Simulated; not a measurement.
# The vacancy V_Ge in ThGeO4 (I4_1/amd) at charge 0, part 2 of 2

Wanted: the geometry of V_Ge at charge 0 in ThGeO4 (I4_1/amd), and the states that it brings. We take a cell of 48 host atoms with 1 Ge taken out.

Plane-wave PAW DFT, PBEsol and r2SCAN; relaxation and single points of a defect supercell.

So far: Starting point; Relaxing the atoms, PBEsol.

## 2. Relaxing the atoms, PBEsol (continued)

Level of this step: plane-wave PAW DFT, PBEsol; relaxation of all atoms of a defect supercell.

The steps of the relaxation:

```tsv
step	energy less that of the first step (eV)	largest force component (eV/Å)
1	0.0000	2.2179
2	-0.5509	2.1626
3	-1.3277	0.5248
4	-1.3879	0.6760
5	-1.4072	0.6786
6	-1.3968	0.6906
7	-1.4699	0.1670
8	-1.4777	0.0772
9	-1.4585	0.4388
10	-1.4790	0.0248
11	-1.4788	0.0234
12	-1.4792	0.0122
```

Relaxation steps 6, 9, 11 were tried and not accepted.

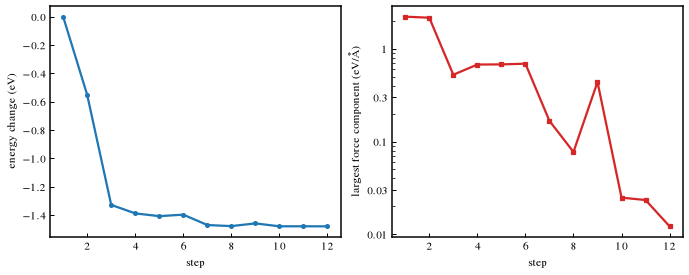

Energy and largest force along the relaxation.

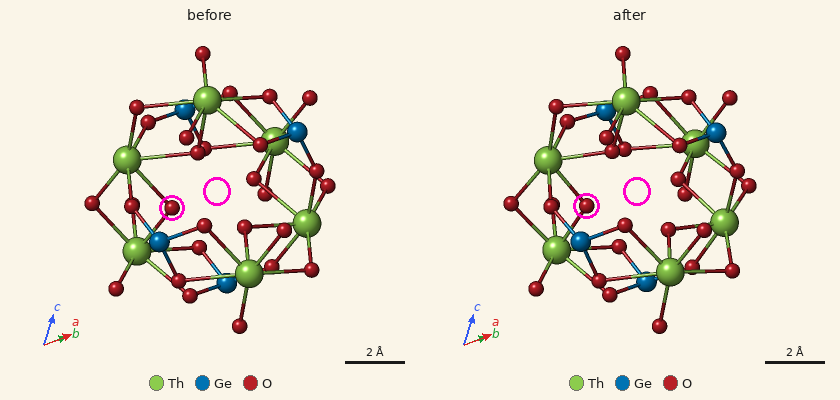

Before and after: the atoms that start within 5 Å of the centre. O29, which moves most, is ringed if it is among them. A ring with no atom in it marks the empty centre.

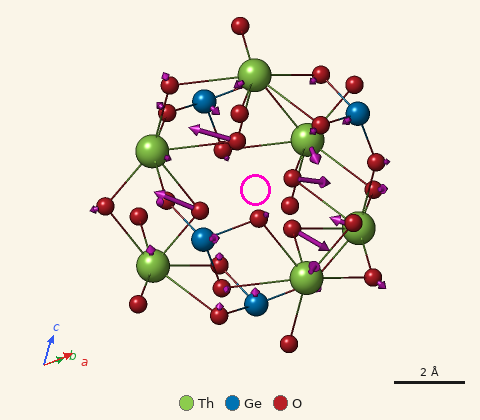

Displacements in the relaxation from the typed sites near the centre, exaggerated, the mean shift taken out; the longest in the cell stands for 0.20 Å. A ring marks the centre wherever it is empty.

The atoms that moved most (Å, from the sites as typed, ahead of the random displacement, the mean shift of all atoms taken out):

```tsv
atom	dx	dy	dz	length
O29	-0.008	0.012	-0.197	0.197
O18	-0.009	-0.012	-0.195	0.196
O33	0.063	-0.001	0.155	0.167
O46	-0.055	0.001	0.151	0.161
Th6	-0.109	0.000	0.034	0.114
Th8	0.101	0.000	0.033	0.106
Th4	0.002	-0.001	-0.080	0.080
Ge11	0.035	0.000	0.045	0.057
```

The largest force component ends at 0.0122 eV/Å, within the tolerance of 0.02 eV/Å. The energy fell by 1.48 eV, counted from the randomly displaced start.

Neighbours of the ideal centre at the end:

```tsv
atom	distance (Å)
O18	1.893
O29	1.896
O33	1.905
O46	1.914
Th4	3.182
Th2	3.234
O39	3.648
O42	3.650
O20	3.658
O25	3.675
```

## 3. Single point

The relaxed structure is kept and the sampling changed to a 2×2×2 shifted mesh. This run also reports how far each state near the gap is spread, and the spin density at the nuclei.

The sampling is now a 2×2×2 shifted mesh.

The input, q0_M2.point/input.yaml:

```yaml
crystal:
  checkpoint: "../q0_M2.relax.run"
  host: checkpoint
basis:
  ecutwfc: 420
  xc_grid: 2
hamiltonian:
  xc: pbesol
kpoints:
  mp_grid: { grid: [2, 2, 2], shift: [0.5, 0.5, 0.5] }
magnetization:
  spin_polarized: true
  initial_magnetization: 2
  spin_locking: { lock_magnetization: hard }
scf:
  occupations: { method: fermi_dirac, width: 0.01 }
  max_iter: 60
output:
  forces: true
  eigenvalues: true
  charged_corrections:
    epsilon: [3.93, 3.93, 4.27]
    static_epsilon: [14.55, 14.55, 13.71]
    defect_position: [0.5, 0.5, 0.5]
  eigenstates: { localisation: true }
  populations: true
  efg: {}
  band_densities: [{ bands: [v1, v1] }, { bands: [c1, c1] }]
  write_density: true
  write_potential: true
  volumetric_format: npy
checkpoint:
  read: "../q0_M2.relax.run"
  write: "../q0_M2.point.run"
  compress: false
  write_wavefunctions: false
  write_every: 100000
```

Started as:

```sh
$ dft run input.yaml --threads 4 --pin off --max-ram 7536MiB --backend cpu --events-out ev --progress --plain --runs-dir out
```

Numbers of over 12 decimals in the logs are rounded to 6 here.

Output:

```text
[...]
crystal.checkpoint: the structure is that of <dir>, a `relax` run, at its step 12: its result, under pbesol at a charge of 0 e; 47 atoms read, 0 with a starting moment; crystal.structure_sha256 for this input is
Th: projections on atomic orbitals take those of the free atom [Xe 4f14 5d10] 5f0 6s2 6p6 6d2 7s2, of charge +0.00 (hamiltonian.pseudopotentials.projection_atoms); [...]
Th: output.efg is read without spin–orbit coupling, which moves field gradients at and beside such atoms by some per cent and up to a factor of two; PAW files take it under magnetization.noncollinear and magnetization.spin_orbit
[...]
Crystal: 47 atoms, lattice volume = 684.155 Å³
Basis set: ecut = 420 eV, 13357 PW (Γ), exchange–correlation on 144×144×144 points (8 copies of the dense FFT grid, shifted against one another)
Bands: 241, of which v1, the nominal top of the filled ones, is band 193 counted from 1 (192 counted from 0)
Symmetry: 1 space group operations
[...]
k-points: 4 of 8 (time reversal used)
[...]
Stability of the state it starts from, as read at its close in the collinear treatment: not read negative (Ritz values of 1 − χ₀K, real part plus size of imaginary part, from 0.24 to 0.27, by its mixing steps under no symmetry); [...]
Starting moments: Σ|m| = 2 μB on 47 of 47 sites; this step starts from the density that it was given
[...]
iter 1 solved again at ethr=3.22e-5 eV; its pass at ethr=3.10e-3 eV (dr2=1.24e-1 eV) is discarded
[...]
SCF iter  31: F=-152212.350987 eV  HF=-152212.350978 eV  |F-HF|=8.58e-6  |Δ(HF+E_count)|=   3.27e-5  Δρ=6.11e-5 (↑6.11e-5 ↓5.02e-5)  dr2=1.95e-6  dr2_m=1.86e-5  M=2.000 μB ∫|m|=2.906 μB  ethr=8.55e-10  ⟨swp⟩=4.1  Hψ=6966  notcnv=0
[...]
iteration 31: the SCF's residuals had fallen too slowly under its mixing. It goes on by minimising its free energy, and can end on another state than longer mixing would; [...]
SCF iter  32: F=—  HF=-152212.351094 eV  |F-HF|=—  |Δ(HF+E_count)|=   1.16e-4  Δρ=5.75e-5 (↑5.75e-5 ↓5.41e-5)  dr2=1.61e-5  dr2_m=1.58e-5  M=2.000 μB ∫|m|=2.917 μB  ethr=5.06e-10  ⟨swp⟩=11.4  Hψ=14865  notcnv=0
[...]
SCF iter  39: F=-152212.351766 eV  HF=-152212.351766 eV  |F-HF|=6.40e-10  |Δ(HF+E_count)|=    0.00e0  Δρ=9.88e-7 (↑9.88e-7 ↓7.06e-7)  dr2=3.28e-9  dr2_m=3.41e-9  M=2.000 μB ∫|m|=3.039 μB  ethr=1.00e-12  ⟨swp⟩=6.0  Hψ=11675  notcnv=0
SCF 1 converged in 39 iterations: F = -152212.351766 eV  dr2 = 3.28e-9
[...]
SCF converged after 39 iterations
Stability not told: the SCF's own minimisation came to no verdict on its close, and a probe of this close did not settle it; the lowest value that the minimisation read is 9.1e-2 (residual 3.1e-2): no lower mode is shown, and none is ruled out
Magnetization: 2.0000 μB (194.0000 up, 192.0000 down)
Absolute magnetization: 3.0609 μB (∫|ρ↑−ρ↓|, with the PAW one-centre terms)
[...]
Per-site moments (μB) at R_I (Å): [(3.857604361556199e-5, 0.961362), (0.025238, 0.939923), (3.511988090896407e-5, 0.961484), [... 44 left out ...]
Free energy (F): -152212.351766 eV
[...]
Internal energy: -152212.348378 eV  (E = F + TS)
E sigma→0 (E₀):  -152212.350072 eV
Entropy (-TS):   -0.003388 eV (-0.072 meV/atom)
Fermi energy:    7.177495 (↑ 7.250196, ↓ 7.177202) eV
[...]
--- Forces (eV/Å), atoms counted from 1 ---
  atom   1  Th    -0.01549344    -0.01327716    -0.00955754
  atom   2  Th     0.05960319     0.01095140    -0.02947118
  [... 1 atom left out ...]
  atom   4  Th    -0.00947684     0.00379828    -0.02847713
  [... 13 atoms left out ...]
  atom  18  O     -0.00091463    -0.15579122    -0.09564139
  [... 1 atom left out ...]
  atom  20  O     -0.04496131    -0.00118042    -0.01535260
  [... 4 atoms left out ...]
  atom  25  O      0.03175080    -0.00120255    -0.04622371
  [... 3 atoms left out ...]
  atom  29  O     -0.00658173     0.14733739    -0.10330563
  [... 3 atoms left out ...]
  atom  33  O     -0.18670235     0.00745713     0.16963872
  [... 5 atoms left out ...]
  atom  39  O      0.00325218    -0.00337065     0.04319425
  [... 2 atoms left out ...]
  atom  42  O      0.00128215    -0.00094476     0.04709639
  [... 3 atoms left out ...]
  atom  46  O     -0.04340829    -0.00464064     0.02952910
  [... 1 atom left out ...]
  max |Σ_I F_I| component: 3.31e-5 eV/Å
--- PAW observables at the nuclei: V_zz in 10²¹ V/m², potentials from the cell's mean, atoms counted from 1 ---
  [... 2 lines on atoms farther from the defect left out ...]
  atom   2  Th V_zz =   -22.236631   η = 0.9194   by run symmetry: allowed
            electrostatic potential = -20414.522969 V   contact ρ = 31035309.264399 e/Å³   contact ρ_s (e/Å³): all electrons +4.477847, valence +3.877299
  [... 2 lines on atoms farther from the defect left out ...]
  atom   4  Th V_zz =   +10.676462   η = 0.4835   by run symmetry: allowed
[...]
atom  18  O  V_zz =    -9.291351   η = 0.6553   by run symmetry: allowed
[...]
atom  20  O  V_zz =    +7.434750   η = 0.7976   by run symmetry: allowed
[...]
atom  25  O  V_zz =    +7.135023   η = 0.9305   by run symmetry: allowed
[...]
atom  29  O  V_zz =    -9.509538   η = 0.6938   by run symmetry: allowed
[...]
atom  33  O  V_zz =   +10.384295   η = 0.4015   by run symmetry: allowed
[...]
atom  39  O  V_zz =    +8.218177   η = 0.2304   by run symmetry: allowed
[...]
atom  42  O  V_zz =    +8.250147   η = 0.2204   by run symmetry: allowed
[...]
atom  46  O  V_zz =   +13.057036   η = 0.1382   by run symmetry: allowed
[...]
--- Band table (eV; the first three rows and the last of 8) ---
[...]
[... further k-points left out ...]
--- Löwdin populations: 47 sites ---
  site symbol       q [e]    m [muB]
     0     Th     10.8178    -0.0019
     1     Th     10.8950    -0.0165
  [... 1 atom left out ...]
     3     Th     10.8588     0.0267
  [... 13 atoms left out ...]
    17      O      6.2901     0.7213
  [... 1 atom left out ...]
    19      O      6.5747     0.0168
  [... 4 atoms left out ...]
    24      O      6.5698     0.0727
  [... 3 atoms left out ...]
    28      O      6.2897     0.7220
  [... 3 atoms left out ...]
    32      O      6.3330    -0.0080
  [... 5 atoms left out ...]
    38      O      6.5903     0.0396
  [... 2 atoms left out ...]
    41      O      6.5911     0.0376
  [... 3 atoms left out ...]
    45      O      6.3367    -0.2547
  [... 1 atom left out ...]
  spilling = 0.003856 (of n_electrons = 386.000000)
--- Band densities, each state counted as filled ---
  window                                       electrons  max residual (eV)  cut levels
  bands: [v1, v1]                    1.000000 + 1.000000             3.0e-7           0
  bands: [c1, c1]                    1.000000 + 1.000000             2.7e-5           0
```

The job ended after 28 min (4 threads of Arm Neoverse V1, shared host; peak memory 5.5 GiB; 1.8 h of CPU time).

In the SCF lines HF is the Harris–Foulkes energy and dr2 the Hartree energy of the density residual, in eV; the loop may stop once dr2 is under the threshold and the program's other checks hold. Hψ counts applications of the Hamiltonian.

Under PBEsol at a 2×2×2 shifted mesh the largest force component on this structure is 0.24 eV/Å, so it isn't at rest in these settings.

From eigenstates.tsv, first k-point; energies on the run's zero. The participation number counts the atoms that a state is spread over, of 47; bands count from 0.

```tsv
spin	band	energy (eV)	occupation	participation	largest share on	share
down	186	6.902	1.00	28.1	O31	0.06
down	187	6.985	1.00	24.2	O46	0.08
down	188	7.035	1.00	20.1	O30	0.09
down	189	7.065	1.00	19.8	O18	0.11
down	190	7.098	1.00	9.8	O29	0.21
down	191	7.126	0.99	17.1	O29	0.13
down	192	7.219	0.01	11.7	O33	0.23
down	193	7.345	0.00	6.1	O29	0.30
down	194	7.610	0.00	4.3	O18	0.34
down	195	11.538	0.00	42.6	Ge13	0.04
down	196	12.159	0.00	26.8	Ge13	0.08
up	188	6.864	1.00	19.9	O33	0.13
up	189	6.910	1.00	22.8	O40	0.08
up	190	6.970	1.00	16.8	O32	0.11
up	191	7.005	1.00	15.9	O33	0.15
up	192	7.046	1.00	8.7	O46	0.28
up	193	7.091	1.00	15.1	O46	0.18
up	194	7.378	0.00	5.4	O46	0.35
up	195	11.521	0.00	42.5	Ge13	0.04
up	196	12.143	0.00	26.9	Ge13	0.08
up	197	12.274	0.00	18.0	Th3	0.13
up	198	12.377	0.00	20.6	Th3	0.11
```

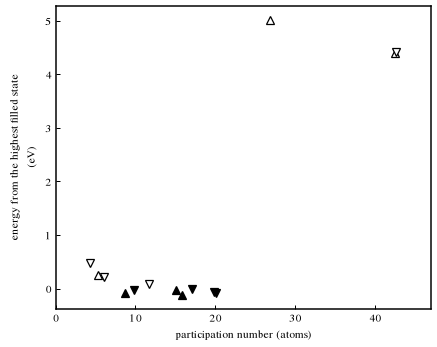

States next to the filling edge at the first k-point: energy against spread. Filled marks are occupied, open marks empty; triangles up and down are the spins.

Valence electrons by atom (Löwdin), nearest atoms first, with the excess over far atoms of the same element, which can also hold differences between inequivalent host sites (the log counts sites from 0):

```tsv
atom	distance from the centre (Å)	electrons	excess
O18	1.89	6.290	-0.312
O29	1.90	6.290	-0.312
O33	1.90	6.333	-0.269
O46	1.91	6.337	-0.265
Th4	3.18	10.859	0.028
Th2	3.23	10.895	0.064
O39	3.65	6.590	-0.012
O42	3.65	6.591	-0.011
```

The largest moments in the atoms' spheres: O29 0.67, O18 0.67, O46 -0.24, O44 0.08, O25 0.06, O31 0.06 μB.

Contact couplings A = (2/3) μ0 ge μB gN μN ρs / (2S h), for each element's most abundant magnetic isotope:

```tsv
atom	isotope	distance from the centre (Å)	contact spin density (e/Å³)	A (MHz)
Th2	229Th	3.23	4.48	47.8
Th8	229Th	3.90	-4.21	-44.9
Th4	229Th	3.18	1.52	16.3
Th7	229Th	3.94	1.50	16.1
O29	17O	1.90	0.354	-15.9
O18	17O	1.89	0.354	-15.9
Th5	229Th	3.94	1.45	15.5
Th6	229Th	3.87	-1.31	-14.0
O40	17O	4.42	0.175	-7.9
O37	17O	4.42	0.172	-7.7
```

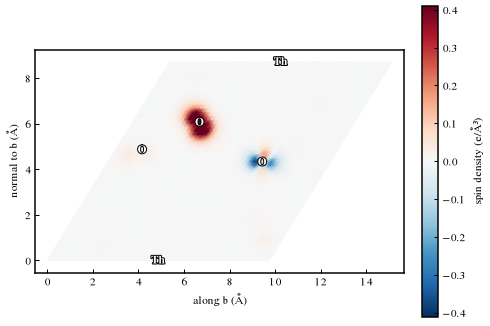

Spin density in the bc plane at fractional x = 0.500, through the centre, with atoms of Th and O within 0.45 Å of it.

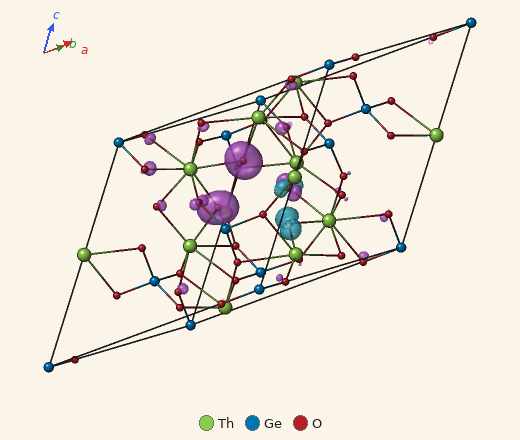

Surfaces of spin density = ±0.091 e/Å³, which hold about 50 % of the integral of its size. The two colours are the two signs.

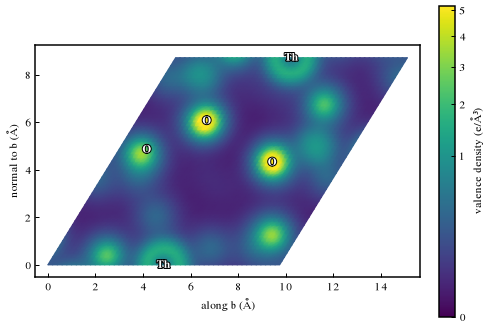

Valence density in the bc plane at fractional x = 0.500, through the centre, with atoms of Th and O within 0.45 Å of it. It is the smooth field of the valence electrons, not physical close to the nuclei. The colour scale is stretched toward low values.

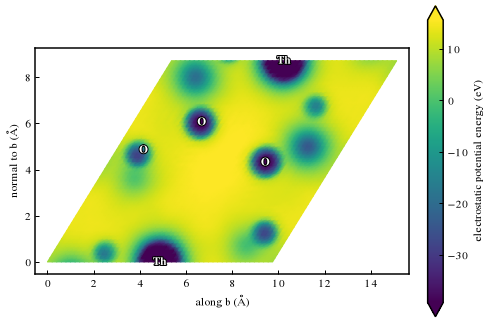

Electrostatic potential energy in the bc plane at fractional x = 0.500, through the centre, with atoms of Th and O within 0.45 Å of it. With pseudopotentials it is smooth inside the atoms' cores, unlike the true potential.

## 4. Single point, r2SCAN

r2SCAN on the same structure is run to see how far the result rests on the functional, though not on the errors that semilocal functionals share; the sampling changes too, to the zone centre alone, so differences hold both changes. This run also reports how far each state near the gap is spread, and the spin density at the nuclei.

The sampling is now the zone centre alone.

q0_M2.r2scan/input.yaml, as its differences from q0_M2.point/input.yaml of step 3:

```diff
@@ -4,8 +4,8 @@
 basis:
-  ecutwfc: 420
+  ecutwfc: 500
   xc_grid: 2
 hamiltonian:
-  xc: pbesol
+  xc: r2scan
 kpoints:
-  mp_grid: { grid: [2, 2, 2], shift: [0.5, 0.5, 0.5] }
+  mp_grid: { grid: [1, 1, 1] }
 magnetization:
@@ -32,4 +32,3 @@
 checkpoint:
-  read: "../q0_M2.relax.run"
-  write: "../q0_M2.point.run"
+  write: "../q0_M2.r2scan.run"
   compress: false
```

Output:

```text
[...]
Warning: This run holds its total moment fixed (magnetization.spin_locking.lock_magnetization: hard) and mixes its density by anderson or broyden (scf.mixing.algorithm, typed or taken by auto). [...]
[...]
Crystal: 47 atoms, lattice volume = 684.155 Å³
Basis set: ecut = 500 eV, 17343 PW (Γ), exchange–correlation on 144×144×150 points (8 copies of the dense FFT grid, shifted against one another)
Bands: 241, of which v1, the nominal top of the filled ones, is band 193 counted from 1 (192 counted from 0)
Symmetry: 1 space group operations
[...]
k-points: 1
[...]
Starting moments: Σ|m| = 2 μB on 2 of 47 sites
[...]
--- Löwdin populations: 47 sites ---
  site symbol       q [e]    m [muB]
     0     Th     10.6515    -0.0011
     1     Th     10.7196    -0.0373
  [... 1 atom left out ...]
     3     Th     10.6844    -0.0091
  [... 13 atoms left out ...]
    17      O      6.2831     0.8572
  [... 1 atom left out ...]
    19      O      6.6411    -0.0577
  [... 4 atoms left out ...]
    24      O      6.6407     0.0457
  [... 3 atoms left out ...]
    28      O      6.2822     0.8598
  [... 3 atoms left out ...]
    32      O      6.3689     0.4994
  [... 5 atoms left out ...]
    38      O      6.6633     0.0039
  [... 2 atoms left out ...]
    41      O      6.6632     0.0044
  [... 3 atoms left out ...]
    45      O      6.3786    -0.4012
  [... 1 atom left out ...]
  spilling = 0.003930 (of n_electrons = 386.000000)
--- Band densities, each state counted as filled ---
  window                                       electrons  max residual (eV)  cut levels
  bands: [v1, v1]                    1.000000 + 1.000000             1.8e-4           0
  bands: [c1, c1]                    1.000000 + 1.000000             8.0e-5           0
[key lines of the parts left out:]
SCF converged after 38 iterations
Magnetization: 2.0000 μB (194.0000 up, 192.0000 down)
Free energy (F): -154320.021910 eV
Fermi energy:    7.207716 (↑ 7.183373, ↓ 7.238668) eV
```

Wall time 1.9 min (4 threads); peak memory 1.9 GiB.

Under r2SCAN at the zone centre alone the largest force component on this structure is 1.26 eV/Å, so it isn't at rest in these settings.

Under r2SCAN at the zone centre alone, the highest filled state is spin down, spread over 17 of 47 atoms, and the lowest empty one, 0.35 eV above it, is spin up, spread over 5 of 47 atoms.

The largest moments in the atoms' spheres: O29 0.79, O18 0.79, O33 0.47, O46 -0.37, O44 0.07, O20 -0.05 μB.

Isotropic hyperfine couplings from the contact spin densities (Fermi contact term with core polarisation, no dipolar part), the largest:

```tsv
atom	isotope	distance from the centre (Å)	contact spin density (e/Å³)	A (MHz)
Th6	229Th	3.87	5.66	60.4
Th8	229Th	3.90	-4.67	-49.8
O29	17O	1.90	0.885	-39.8
O18	17O	1.89	0.885	-39.7
Th2	229Th	3.23	2.93	31.2
```

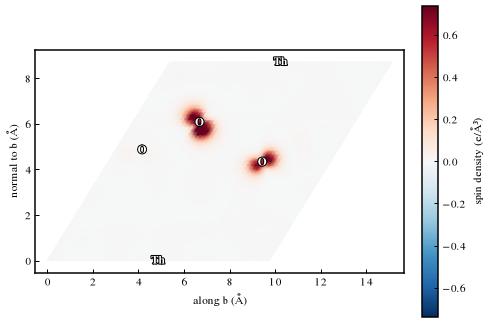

Spin density in the bc plane at fractional x = 0.500, through the centre, with atoms of Th and O within 0.45 Å of it.

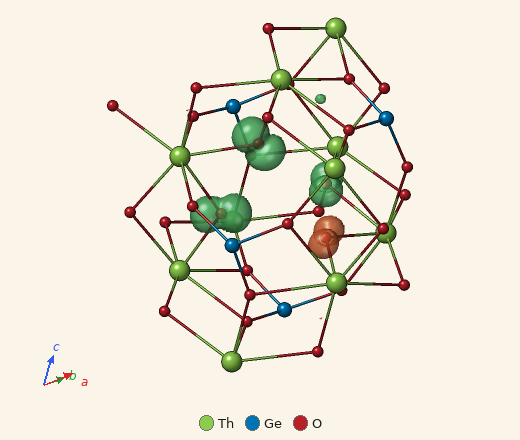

Surfaces of spin density = ±0.18 e/Å³, which hold about 50 % of the integral of its size. The two colours are the two signs. Atoms within 5.5 Å of the centre are drawn.

From the caveats of place-levels on the PBEsol run of this state at a 2×2×2 shifted mesh, each cut to its opening words:

- charge 0 (2 μB): its alignment with the host at atomic sites is doubtful: the cell is too small to show whether the defect's potential has decayed: take a larger one
- charge 0 (2 μB): flagged: stability check not made

## 5. Outcome

```json
{
 "charge": "0",
 "total moment": "2.00 μB, locked in the input",
 "energy gained in the first finished relaxation of this state as set up": "1.48 eV, from the randomly displaced start",
 "largest displacement from the ideal sites (PBEsol)": "0.20 Å",
 "atoms nearest to the centre (PBEsol)": "O 1.89, O 1.90, O 1.90, O 1.91, Th 3.18, Th 3.23 Å",
 "states at the filling edge (PBEsol, 2×2×2 shifted mesh)": "filled in part",
 "largest moment in an atom's sphere (PBEsol, 2×2×2 shifted mesh)": "0.67 μB on O29; 1 other comes within a tenth of that",
 "highest filled state at the first k-point (r2SCAN, zone centre alone)": "spin down, spread over 17 of 47 atoms",
 "lowest empty state at the first k-point (r2SCAN, zone centre alone)": "0.35 eV above it, spin up, spread over 5 of 47 atoms",
 "largest moment in an atom's sphere (r2SCAN, zone centre alone)": "0.79 μB on O29; 1 other comes within a tenth of that"
}
```

**Reading.** At charge 0 the cell relaxes by 1.48 eV from its start (a figure that depends in part on that start) in its first finished relaxation; after the last one (PBEsol) atoms stand up to 0.20 Å from the ideal sites; at the first k-point (r2SCAN, zone centre alone) the highest filled state is spread over 17 of 47 atoms and the lowest empty one lies 0.35 eV above it. place-levels (PBEsol) holds charge 0 at 2 μB (lowest) and 0 μB (0.19 eV over the lowest), and puts (0/−1) at 0.07 eV above the valence top, with a gap of 3.90 eV. The energy fell by 1.479 eV from the randomly displaced start; against the sites as typed, O29 ends farthest off, by 0.20 Å, once the mean shift is taken out. Under PBEsol at a 2×2×2 shifted mesh the largest force component on this structure is 0.24 eV/Å, so it isn't at rest in these settings. Under PBEsol at a 2×2×2 shifted mesh, some levels at the filling edge are filled in part, under a smearing of 0.01 eV. What this leaves open (PBEsol results): PBEsol makes the gap too small and tends to spread out bound carriers; spin–orbit coupling, which can matter with heavy atoms, is left out; force components of up to 0.24 eV/Å remain in a run at the final settings.

[Logs are printed without paths, hosts, clocks, repeated set-up lines and the standing remarks that a program may print on its own settings, such as how far it seeks lower states.]

[Hosts, paths, dates, database ids (printed as entryN), source tags and the programs' standing remarks are cut or masked in the printed files.]

[A defect's name tells the site on which it was built; relaxed atoms can leave that site.]

[For some hosts the program warned that the k-mesh of the response run may be too coarse for force constants and the static dielectric constant; such warnings are not shown here.]
